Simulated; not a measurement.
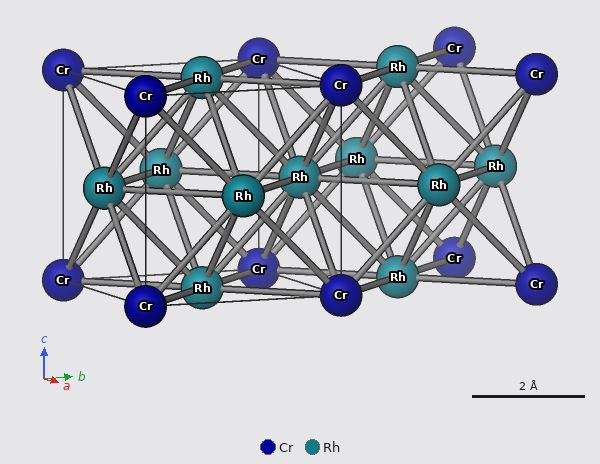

**Figure 1.** The input geometry (ball-and-stick view of the cell of the calculation, repeated 1 × 2 × 1, seen slightly off an axis).

## CrRh3: single-point calculation (part 1 of 3)

System: CrRh3 (4 atoms in the cell).
Method: DFT, LDA, PAW with the program's default frozen-core files, scalar-relativistic.

The structure derives from a Materials Project entry. It belongs to a series of runs on one base structure; here: moments marked - in ++-- held at 20 degrees to the others, PAW files. Figures and captions count atoms from 1; the log counts them from 0 in places.

Input
```yaml
crystal:
  lattice:
    - [3.7905530633, 0.0, 0.0]
    - [0.0, 3.7905530633, 0.0]
    - [0.0, 0.0, 3.7905530633]
  atoms:
    - { symbol: Cr, position: [0.0, 0.0, 0.0], spin: 1.6, spin_axis: [0.0, 0.0, 1.0] }
    - { symbol: Rh, position: [0.0, 0.5, 0.5], spin: 0.2, spin_axis: [0.0, 0.0, 1.0] }
    - { symbol: Rh, position: [0.5, 0.5, 0.0], spin: 0.2, spin_axis: [0.34202014, 0.0, 0.93969262] }
    - { symbol: Rh, position: [0.5, 0.0, 0.5], spin: 0.2, spin_axis: [0.34202014, 0.0, 0.93969262] }
magnetization:
  noncollinear: true
  spin_locking: { lock_directions: true }
kpoints:
  mp_grid: { grid: [8, 8, 8] }
scf:
  occupations: { method: fermi_dirac, width: 0.05 }
  max_iter: 150
  lower_state_search: "off"
hamiltonian:
  xc: lda
  pseudopotentials: { kind: paw }
output:
  eigenvalues: false
  write_density: true
  write_potential: true
  elf: true
  volumetric_format: npy
```

Machine: 2 threads of INTEL XEON PLATINUM @ 2.30GHz (Emerald Rapids), 24 GiB of memory available, shared host.

Command:
```bash
dft run input.yaml --threads 2 --pin off --max-ram 6144MiB --backend cpu --events-out ev --progress --plain --runs-dir out
```

Log
```
settings of this run that can trade accuracy for cost: output.eigenvalues: false. Do not mix this run's numbers with those of runs without the same settings; the input reference describes each key
Engine: dft, x86_64-unknown-linux-gnu
Pseudopotentials: kind: paw
Pseudopotential: Cr, paw, valence charge 14, recommended cutoff 420 eV (normal), Cr.paw
Pseudopotential: Rh, paw, valence charge 17, recommended cutoff 420 eV (normal), Rh.paw
Functional definition: SPW92
  exchange = slater_x
  correlation = pw_c
Crystal: 4 atoms, lattice volume = 54.464 Å³
Basis set: ecut = 420 eV, 1045 PW (Γ)
Bands: 78, of which v1, the nominal top of the filled ones, is band 65 counted from 1 (64 counted from 0)
Symmetry: 16 space group operations + 16 with time reversal
Moments: of one size on atoms that these operations exchange, one fixing the others by the rotation that the starting moments gave each, and all in one plane where the starting moments lie in one or along one axis (crystal.symmetry.detect: false holds none)
k-points: 75 of 512
Non-local potential: Cr, projectors of the file, l = 0: 3, l = 1: 2, l = 2: 3, l = 3: 1
Non-local potential: Rh, projectors of the file, l = 0: 3, l = 1: 2, l = 2: 2, l = 3: 1
PAW form: soft (Blöchl's): semilocal exchange-correlation on the pseudo side does not see the compensation charge
PAW frozen core: Cr, regenerated for the run's functional, and the local potential with it (the file was generated under x = pbe(κ = 0.804, μ = 0.2195149727645171), c = pbe(β = 0.06672455060314922))
PAW frozen core: Rh, regenerated for the run's functional, and the local potential with it (the file was generated under x = pbe(κ = 0.804, μ = 0.2195149727645171), c = pbe(β = 0.06672455060314922))
PAW one-centre angular grid: Cr, 590 points (default); XC on 64 Gauss nodes
PAW one-centre angular grid: Rh, 590 points (default); XC on 64 Gauss nodes
Initial density: superposition of atomic densities (chi_scale 0.1, normalization cell, long waves kept (reshape's long-wave potential 0.00 eV rms))
Starting moments: Σ|m| = 2.2 μB on 4 of 4 sites
Initial wavefunctions: pseudopotential atomic-orbital guess
Functional: x = slater, c = lda
```

Time and hardware: the run behind this (4 atoms in its input) took 47 s (wall time) on 2 threads of Intel Xeon Platinum 8581C (Emerald Rapids). The machine was shared, so the time is rough. The program was a development build.
